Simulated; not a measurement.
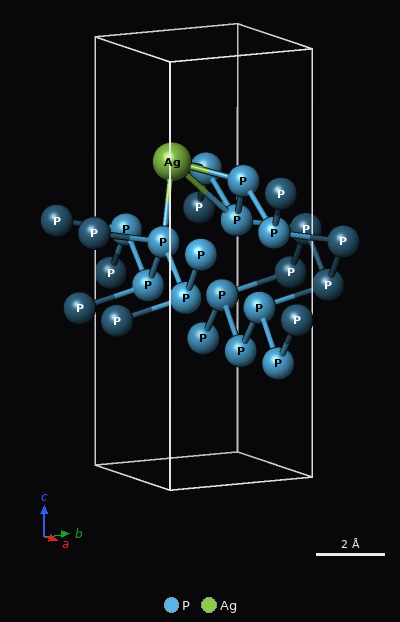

The starting structure (ball-and-stick view of the cell of the calculation, with the vacuum cut short, seen slightly off an axis; neighbours outside the cell are drawn fainter). An atom can appear more than once, as a periodic image.

Run report: AgP$_{12}$, geometry relaxation (part 1 of 3)

The run: geometry relaxation of AgP$_{12}$ (slab, 13 atoms in the cell). Method and program: DFT PBE+D3(BJ), scalar-relativistic, plane waves, PAW, no spin polarisation.

The structure derives from an entry of the Crystallography Open Database. The input holds or restrains some coordinates. Forces given for the steps count only the free coordinates. It belongs to a series of runs on one base structure; here: Ag at the far end of a hop.

The input:
```yaml
crystal:
  lattice:
    - [6.645048517, 0.0, 0.0]
    - [-1.6612621293, 5.0957603402, 0.0]
    - [0.0, 0.0, 24.6510755558]
  atoms:
    - { symbol: P, position: [0.4468098303, 0.7872393211, 0.344812541] }
    - { symbol: P, position: [0.9468098303, 0.7872393211, 0.344812541] }
    - { symbol: P, position: [0.1968098303, 0.7872393211, 0.4050213951] }
    - { symbol: P, position: [0.6968098303, 0.7872393211, 0.4050213951] }
    - { symbol: P, position: [0.3031901697, 0.2127606789, 0.4293293916] }
    - { symbol: P, position: [0.8031901697, 0.2127606789, 0.4293293916] }
    - { symbol: P, position: [0.0479243649, 0.1918002998, 0.4898410855] }
    - { symbol: P, position: [0.5479243649, 0.1918002998, 0.4898410855] }
    - { symbol: P, position: [0.439708643, 0.7619895409, 0.504180658] }
    - { symbol: P, position: [0.939708643, 0.7619895409, 0.504180658] }
    - { symbol: P, position: [0.1711707142, 0.6886725132, 0.5599650841] }
    - { symbol: P, position: [0.6711707142, 0.6886725132, 0.5599650841] }
    - { symbol: Ag, position: [1.4286156175, 0.3146745262, 0.5819070469] }
basis:
  ecutwfc: 420
kpoints:
  mp_grid: { grid: [5, 6, 1] }
hamiltonian:
  xc: pbe
  dispersion: d3bj
scf:
  occupations: { method: gaussian, width: 0.1 }
output:
  forces: true
  eigenvalues: true
  write_density: true
  write_potential: true
  elf: true
  volumetric_format: npy
relax:
  adjacent_minimum: "off"
  f_tol: 0.02
  max_steps: 70
  constraints: [{ sites: [0, 1, 2, 3, 4, 5] }]
efield:
  axis: 3
  dipole_correction: true
  ramp_width: 0.04
```

Hardware: 4 threads of Intel Xeon (Granite Rapids), 32 GiB of memory available, shared host.

Run as:
```bash
dft run input.yaml --threads 4 --pin off --max-ram 10240MiB --backend cpu --events-out ev --progress --plain --runs-dir out
```

Output:
```
Engine: dft, x86_64-unknown-linux-gnu
Pseudopotentials: kind: paw
Pseudopotential: P, paw, valence charge 5, recommended cutoff 420 eV (normal), P.paw
Pseudopotential: Ag, paw, valence charge 19, recommended cutoff 420 eV (normal), Ag.paw
Functional definition: PBE
  parameter kappa = 0.804
  parameter beta = 0.06672455060314922
  exchange = pbe_x(kappa = kappa, mu = beta*pi^2/3)
  correlation = pbe_c(beta = beta)
Crystal: 13 atoms, lattice volume = 834.724 Å³
Basis set: ecut = 420 eV, 16253 PW (Γ), exchange–correlation on 90×72×360 points (8 copies of the dense FFT grid, shifted against one another)
Bands: 53, of which v1, the nominal top of the filled ones, is band 40 counted from 1 (39 counted from 0)
Symmetry: 1 space group operations
Space group: P1 (ITA 1), of the structure as read, at distance tolerance 9.4e-5 Å
k-points: 16 of 30 (time reversal used)
Non-local potential: P, projectors of the file, l = 0: 2, l = 1: 2, l = 2: 2
Non-local potential: Ag, projectors of the file, l = 0: 3, l = 1: 2, l = 2: 2, l = 3: 1
PAW form: soft (Blöchl's): semilocal exchange-correlation on the pseudo side does not see the compensation charge
PAW one-centre angular grid: P, 110 points (default); XC on 64 Gauss nodes
PAW one-centre angular grid: Ag, 590 points (default); XC on 64 Gauss nodes
Initial density: superposition of atomic densities (neutral atoms: chi_scale 0, normalization atom), corrected by the library's trained network
Initial wavefunctions: pseudopotential atomic-orbital guess
Functional: x = pbe(κ = 0.804, μ = 0.2195149727645171), c = pbe(β = 0.06672455060314922)
SCF iter   1: F=—  HF=-16658.241895 eV  |F-HF|=—  |Δ(HF+E_count)|=         —  Δρ=2.64e-3  dr2=1.94e-1  ethr=1.77e-3  p=0.239 e·Å  D=5.19e-2 V/Å  ΔV_dip=-1.28 eV  dr2_dipole=4.01e-2  V_vac-E_F(+/−)=4.40/5.68 eV  ⟨swp⟩=11.9  Hψ=5340  notcnv=0
efield: sawtooth ramp at fractional position 0.9434 (placed from the atoms, in the widest stretch of the axis that holds none; the zero of the levels goes with the place), width 0.0400; the density the first Hamiltonian is built on has a dipole p = 0.239 e·Å; the dipole correction subtracts the counter field D = 5.19e-2 V/Å, which shifts the + side's vacuum level by -1.28 eV against the − side's; the planar-averaged density in the ramp window peaks in size at 1.1e-6 e/Å³
preconditioner: auto → LDOS  [metal: Δε(μ)=0.079 eV  Ē_g=8.362 eV  σ=0.100 eV  W_gap=0.40  n_scr=90 (ndim 8)  ℏωp=10.8 eV  f_vac=0.638  D(μ)=4.21/eV (n_scr^D=6)  β→1.0]
SCF iter   2: F=—  HF=-16658.225469 eV  |F-HF|=—  |Δ(HF+E_count)|=   1.64e-2  Δρ=1.42e-3  dr2=4.09e-2  ethr=2.45e-4  p=0.185 e·Å  D=4.01e-2 V/Å  ΔV_dip=-0.99 eV  dr2_dipole=4.50e-3  V_vac-E_F(+/−)=4.31/5.30 eV  ⟨swp⟩=2.4  Hψ=1545  notcnv=0  defer=68
SCF iter   3: F=—  HF=-16658.217785 eV  |F-HF|=—  |Δ(HF+E_count)|=   7.68e-3  Δρ=4.53e-4  dr2=6.84e-3  ethr=5.18e-5  p=0.207 e·Å  D=4.48e-2 V/Å  ΔV_dip=-1.11 eV  dr2_dipole=1.54e-3  V_vac-E_F(+/−)=4.27/5.38 eV  ⟨swp⟩=2.0  Hψ=1219  notcnv=0  defer=68
SCF iter   4: F=—  HF=-16658.216866 eV  |F-HF|=—  |Δ(HF+E_count)|=   9.20e-4  Δρ=1.49e-4  dr2=6.28e-4  ethr=8.65e-6  p=0.200 e·Å  D=4.33e-2 V/Å  ΔV_dip=-1.07 eV  dr2_dipole=3.92e-5  V_vac-E_F(+/−)=4.28/5.35 eV  ⟨swp⟩=2.5  Hψ=1456  notcnv=0  defer=13
SCF iter   5: F=—  HF=-16658.216794 eV  |F-HF|=—  |Δ(HF+E_count)|=   7.18e-5  Δρ=6.65e-5  dr2=6.21e-5  ethr=7.94e-7  p=0.200 e·Å  D=4.33e-2 V/Å  ΔV_dip=-1.07 eV  dr2_dipole=1.19e-6  V_vac-E_F(+/−)=4.28/5.34 eV  ⟨swp⟩=2.1  Hψ=1175  notcnv=0  defer=13
SCF iter   6: F=—  HF=-16658.216789 eV  |F-HF|=—  |Δ(HF+E_count)|=   4.85e-6  Δρ=2.61e-5  dr2=1.57e-5  ethr=1.27e-8  p=0.199 e·Å  D=4.32e-2 V/Å  ΔV_dip=-1.07 eV  dr2_dipole=2.88e-8  V_vac-E_F(+/−)=4.28/5.34 eV  ⟨swp⟩=23.8  Hψ=10578  notcnv=0
SCF iter   7: F=-16658.216788 eV  HF=-16658.216788 eV  |F-HF|=5.46e-8  |Δ(HF+E_count)|=   1.19e-6  Δρ=8.25e-6  dr2=1.07e-6  ethr=1.27e-8  p=0.199 e·Å  D=4.32e-2 V/Å  ΔV_dip=-1.07 eV  dr2_dipole=4.62e-9  V_vac-E_F(+/−)=4.28/5.34 eV  ⟨swp⟩=16.1  Hψ=8071  notcnv=0
SCF 1 converged in 7 iterations: F = -16658.216788 eV  dr2 = 1.07e-6
  greatest PAW one-centre occupation: 1.000 electrons in one spin orbital (limit 2), on the Ag atom at site 12 (counted from 0), in its partial waves of l = 0
relax step   1: F+E_penalty+E_count = -16658.21678769 eV  Δ(F+E_penalty+E_count) = +0.000e0 eV  max|allowed force component| = 2.823e0 eV/Å  Δτ_max = 0.0000 Å  (7 SCF iters, dr2 threshold 1.00e-5 eV, accepted)
Initial density: handed on by an earlier stage of this run
Initial wavefunctions: those handed on with the density
iter 1 solved again at ethr=6.30e-4 eV; its pass at ethr=3.10e-3 eV (dr2=4.98e-1 eV) is discarded
SCF iter   1: F=—  HF=-16658.906881 eV  |F-HF|=—  |Δ(HF+E_count)|=         —  Δρ=3.53e-3  dr2=5.96e-1  ethr=6.30e-4  p=0.199 e·Å  D=4.32e-2 V/Å  ΔV_dip=-1.07 eV  dr2_dipole=1.75e-1  V_vac-E_F(+/−)=4.35/5.41 eV  ⟨swp⟩=2.0  Hψ=3431  notcnv=0  defer=90
efield: sawtooth ramp at fractional position 0.9434 (handed on by an earlier solve), width 0.0400; the density the first Hamiltonian is built on has a dipole p = 0.199 e·Å; the dipole correction subtracts the counter field D = 4.32e-2 V/Å, which shifts the + side's vacuum level by -1.07 eV against the − side's; the planar-averaged density in the ramp window peaks in size at 2.8e-7 e/Å³
eigensolver tolerance schedule calibrated: the retry pair's looser diagonalisation under-reported the residual by θ = 0.17 (0.24/decade); ethr = c·dr2/N_el runs at the constant in force after the calibration composes with the one it found (an armed cap, an earlier calibration), c = 1.7e-2
preconditioner: auto → LDOS  [metal: Δε(μ)=0.027 eV  Ē_g=8.335 eV  σ=0.100 eV  W_gap=0.15  n_scr=90 (ndim 8)  ℏωp=10.8 eV  f_vac=0.636  D(μ)=4.58/eV (n_scr^D=8)  β→1.0]
SCF iter   2: F=—  HF=-16658.872629 eV  |F-HF|=—  |Δ(HF+E_count)|=   3.43e-2  Δρ=1.91e-3  dr2=7.70e-2  ethr=1.32e-4  p=0.141 e·Å  D=3.05e-2 V/Å  ΔV_dip=-0.75 eV  dr2_dipole=1.01e-2  V_vac-E_F(+/−)=4.54/5.30 eV  ⟨swp⟩=2.9  Hψ=1743  notcnv=0  defer=90
SCF iter   3: F=—  HF=-16658.863805 eV  |F-HF|=—  |Δ(HF+E_count)|=   8.82e-3  Δρ=8.00e-4  dr2=1.35e-2  ethr=1.70e-5  p=0.157 e·Å  D=3.41e-2 V/Å  ΔV_dip=-0.84 eV  dr2_dipole=1.14e-3  V_vac-E_F(+/−)=4.48/5.32 eV  ⟨swp⟩=2.8  Hψ=2015  notcnv=0  defer=88
SCF iter   4: F=—  HF=-16658.861098 eV  |F-HF|=—  |Δ(HF+E_count)|=   2.71e-3  Δρ=1.68e-4  dr2=1.55e-3  ethr=3.00e-6  p=0.157 e·Å  D=3.40e-2 V/Å  ΔV_dip=-0.84 eV  dr2_dipole=4.46e-4  V_vac-E_F(+/−)=4.48/5.32 eV  ⟨swp⟩=2.6  Hψ=1565  notcnv=0  defer=88
SCF iter   5: F=-16658.861003 eV  HF=-16658.861058 eV  |F-HF|=5.49e-5  |Δ(HF+E_count)|=   4.00e-5  Δρ=5.87e-5  dr2=9.04e-5  ethr=2.21e-8  p=0.155 e·Å  D=3.35e-2 V/Å  ΔV_dip=-0.83 eV  dr2_dipole=4.58e-6  V_vac-E_F(+/−)=4.49/5.32 eV  ⟨swp⟩=24.0  Hψ=10546  notcnv=0
SCF 2 converged in 5 iterations: F = -16658.861003 eV  dr2 = 9.04e-5
[... from here on the iterations of each SCF are left out, up to the last one ...]
relax step   2: F+E_penalty+E_count = -16658.86100264 eV  Δ(F+E_penalty+E_count) = -6.442e-1 eV  max|allowed force component| = 1.289e0 eV/Å  Δτ_max = 0.1947 Å  (5 SCF iters, dr2 threshold 1.00e-4 eV, accepted)
efield: sawtooth ramp at fractional position 0.9434 (handed on by an earlier solve), width 0.0400; the density the first Hamiltonian is built on has a dipole p = 0.155 e·Å; the dipole correction subtracts the counter field D = 3.35e-2 V/Å, which shifts the + side's vacuum level by -0.83 eV against the − side's; the planar-averaged density in the ramp window peaks in size at 1.7e-7 e/Å³
eigensolver tolerance schedule calibrated: the retry pair's looser diagonalisation under-reported the residual by θ = 0.16 (0.15/decade); ethr = c·dr2/N_el runs at the constant in force after the calibration composes with the one it found (an armed cap, an earlier calibration), c = 4.7e-2
preconditioner: auto → LDOS  [metal: Δε(μ)=0.069 eV  Ē_g=8.305 eV  σ=0.100 eV  W_gap=0.36  n_scr=90 (ndim 8)  ℏωp=10.8 eV  f_vac=0.636  D(μ)=4.31/eV (n_scr^D=6)  β→1.0]
SCF 3 converged in 5 iterations: F = -16659.186670 eV  dr2 = 7.51e-5
relax step   3: F+E_penalty+E_count = -16659.18667002 eV  Δ(F+E_penalty+E_count) = -3.257e-1 eV  max|allowed force component| = 5.304e-1 eV/Å  Δτ_max = 0.1951 Å  (5 SCF iters, dr2 threshold 1.00e-4 eV, accepted)
efield: sawtooth ramp at fractional position 0.9434 (handed on by an earlier solve), width 0.0400; the density the first Hamiltonian is built on has a dipole p = 0.121 e·Å; the dipole correction subtracts the counter field D = 2.63e-2 V/Å, which shifts the + side's vacuum level by -0.65 eV against the − side's; the planar-averaged density in the ramp window peaks in size at 2.5e-7 e/Å³
preconditioner: auto → LDOS  [metal: Δε(μ)=0.061 eV  Ē_g=8.305 eV  σ=0.100 eV  W_gap=0.33  n_scr=90 (ndim 8)  ℏωp=10.8 eV  f_vac=0.635  D(μ)=4.45/eV (n_scr^D=6)  β→1.0]
SCF 4 converged in 6 iterations: F = -16659.287122 eV  dr2 = 1.21e-5
relax step   4: F+E_penalty+E_count = -16659.28712235 eV  Δ(F+E_penalty+E_count) = -1.005e-1 eV  max|allowed force component| = 2.893e-1 eV/Å  Δτ_max = 0.1948 Å  (6 SCF iters, dr2 threshold 4.77e-5 eV, accepted)
efield: sawtooth ramp at fractional position 0.9434 (handed on by an earlier solve), width 0.0400; the density the first Hamiltonian is built on has a dipole p = 0.101 e·Å; the dipole correction subtracts the counter field D = 2.18e-2 V/Å, which shifts the + side's vacuum level by -0.54 eV against the − side's; the planar-averaged density in the ramp window peaks in size at 3.3e-7 e/Å³
preconditioner: auto → LDOS  [metal: Δε(μ)=0.047 eV  Ē_g=8.288 eV  σ=0.100 eV  W_gap=0.26  n_scr=90 (ndim 8)  ℏωp=10.8 eV  f_vac=0.631  D(μ)=5.20/eV (n_scr^D=14)  β→1.0]
SCF 5 converged in 7 iterations: F = -16659.332974 eV  dr2 = 3.78e-6
relax step   5: F+E_penalty+E_count = -16659.33297422 eV  Δ(F+E_penalty+E_count) = -4.585e-2 eV  max|allowed force component| = 1.733e-1 eV/Å  Δτ_max = 0.1821 Å  (7 SCF iters, dr2 threshold 1.42e-5 eV, accepted)
efield: sawtooth ramp at fractional position 0.9434 (handed on by an earlier solve), width 0.0400; the density the first Hamiltonian is built on has a dipole p = 0.084 e·Å; the dipole correction subtracts the counter field D = 1.83e-2 V/Å, which shifts the + side's vacuum level by -0.45 eV against the − side's; the planar-averaged density in the ramp window peaks in size at 2.4e-7 e/Å³
preconditioner: auto → LDOS  [metal: Δε(μ)=0.044 eV  Ē_g=8.319 eV  σ=0.100 eV  W_gap=0.24  n_scr=90 (ndim 8)  ℏωp=10.8 eV  f_vac=0.631  D(μ)=5.27/eV (n_scr^D=14)  β→1.0]
SCF 6 converged in 8 iterations: F = -16659.316186 eV  dr2 = 2.44e-7
relax step   6: F+E_penalty+E_count = -16659.31618647 eV  Δ(F+E_penalty+E_count) = +1.679e-2 eV  max|allowed force component| = 4.628e-1 eV/Å  Δτ_max = 0.1586 Å  (8 SCF iters, dr2 threshold 8.93e-6 eV, rejected (line search))
efield: sawtooth ramp at fractional position 0.9434 (handed on by an earlier solve), width 0.0400; the density the first Hamiltonian is built on has a dipole p = 0.074 e·Å; the dipole correction subtracts the counter field D = 1.60e-2 V/Å, which shifts the + side's vacuum level by -0.40 eV against the − side's; the planar-averaged density in the ramp window peaks in size at 2.5e-7 e/Å³
preconditioner: auto → LDOS  [metal: Δε(μ)=0.060 eV  Ē_g=8.297 eV  σ=0.100 eV  W_gap=0.33  n_scr=90 (ndim 8)  ℏωp=10.8 eV  f_vac=0.631  D(μ)=5.12/eV (n_scr^D=14)  β→1.0]
SCF 7 converged in 8 iterations: F = -16659.342925 eV  dr2 = 4.46e-8
relax step   7: F+E_penalty+E_count = -16659.34292494 eV  Δ(F+E_penalty+E_count) = -9.951e-3 eV  max|allowed force component| = 3.317e-2 eV/Å  Δτ_max = 0.0793 Å  (8 SCF iters, accepted)
efield: sawtooth ramp at fractional position 0.9434 (handed on by an earlier solve), width 0.0400; the density the first Hamiltonian is built on has a dipole p = 0.080 e·Å; the dipole correction subtracts the counter field D = 1.73e-2 V/Å, which shifts the + side's vacuum level by -0.43 eV against the − side's; the planar-averaged density in the ramp window peaks in size at 2.5e-7 e/Å³
preconditioner: auto → LDOS  [metal: Δε(μ)=0.052 eV  Ē_g=8.290 eV  σ=0.100 eV  W_gap=0.29  n_scr=90 (ndim 8)  ℏωp=10.8 eV  f_vac=0.630  D(μ)=5.36/eV (n_scr^D=14)  β→1.0]
SCF 8 converged in 8 iterations: F = -16659.344050 eV  dr2 = 1.82e-8
```

Run time: the PBE+D3(BJ) relaxation behind this (13 atoms in its input) took 2.1 min of wall time on 4 threads of Intel Xeon 6975P-C (Granite Rapids). The machine was shared with other jobs. The program was a development build.
